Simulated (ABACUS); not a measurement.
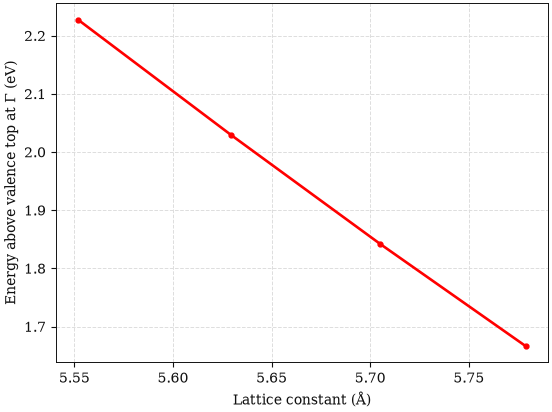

Lowest conduction level at Γ, counted from the valence-band top at Γ.

System: zincblende ZnSe, space group F-43m, 2 atoms in the primitive cell. The cell is scaled uniformly. Computed with ABACUS: MS2, SG15 ONCV 1.2 PBE, no spin polarisation, no spin-orbit coupling, 5×5×5 k mesh, 1374 eV cutoff.

How does this level move from a = 5.552 Å to a = 5.779 Å?

Γ falls by 0.56 eV.

What is the deformation potential dE/d ln V?

A straight line against ln V has a slope of −4.7 eV at Γ.

The values:
| cell | Γ (eV) |
| --- | --- |
| a = 5.552 Å | 2.23 |
| a = 5.630 Å | 2.03 |
| a = 5.705 Å | 1.84 |
| a = 5.779 Å | 1.67 |

The potentials were made for another functional. Spin-orbit coupling is left out, which matters for Se. LDA, GGA and most meta-GGA functionals understate gaps.

Run times: 4 timed runs behind this (MS2 equation of state; inputs of 2 atoms) took 20 to 25 s of wall time each, on 4 MPI ranks of AMD EPYC 7R43 (Zen 3). Launch command: `OMP_NUM_THREADS=1 mpirun -np 4 abacus > log`. The hosts were shared, so the times are rough.
